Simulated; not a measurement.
# Energy along a hop: V_Ga in Ga₂S₃

A Ga vacancy in Ga₂S₃ (Cc), in a supercell of 80 atoms. A path for a Ga atom between two relaxed sites was found by the nudged elastic band method with five images, the highest of which climbs to the saddle (PBEsol). Points are images; the line only guides the eye.

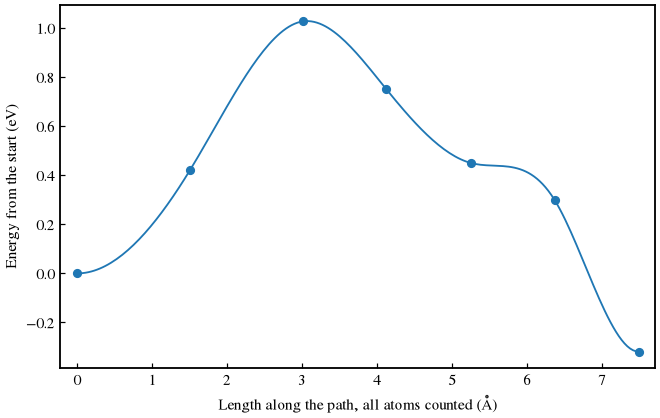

The barrier is 1.03 eV forwards and 1.35 eV back; the end lies 0.32 eV below the start. At the highest image the moving Ga atom is 2.34 Å from its nearest neighbour, an S atom, against 2.28 Å at the start. With an assumed attempt frequency of 10¹³ per second, that means about 24000 hops per second at 600 K.

Values given without a source come from calculations.

Run time: 2.3 min on 1 × NVIDIA GB200 (shared by up to 2 runs) with 32 threads of Arm Neoverse V2, shared host (nudged elastic band, PBEsol, spin-polarised, Ga31S48, 79 atoms, k-mesh 1×1×1, cutoff 420 eV).
